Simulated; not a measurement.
# Effective band structure of Li

Li, cubic, space group I4̄3d (No. 220); a = 6.865 Å. Its primitive cell is 8 times as large as that of a simpler lattice with one atom a cell, if the small shifts of its atoms are ignored. The map shows how much of each wave vector k of the small cell the states hold. For this picture levels are drawn 160 meV wide (full width at half height); dark means much weight. Computed with r²SCAN (a plane-wave cutoff of 500 eV and 8 × 8 × 8 k-points). Zero is the Fermi level. Labels are those of the small cell's zone, taken as ideal.

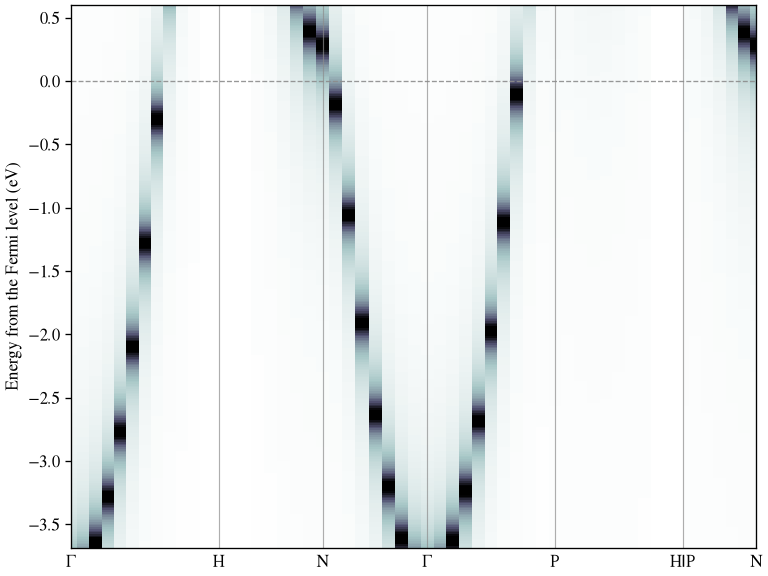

Levels that hold at least 0.8 of a state, those at one energy counted together, carry 100 % of the filled weight down to −3.7 eV, fragments under one half under 1 %. So the simple lattice's filled bands show through clearly.

## Questions

1. Why are some of the bands faint?

## Answers

1. The true cell is eight times as large, so eight wave vectors of the small cell fold onto one, and the distortion mixes their states. A state's shares over them add up to one. A state that is faint here has its weight at the others.

Spin–orbit coupling is left out. This is not the usual form of Li, which has the space group Im3̄m.

Measured cost: 40 s on 2 threads of Arm Neoverse V1, shared host (SCF, states at listed k-points, bands and DOS, r2SCAN, Li, 8 atoms, k-mesh 8×8×8, cutoff 500 eV, dense mesh 10×10×10).
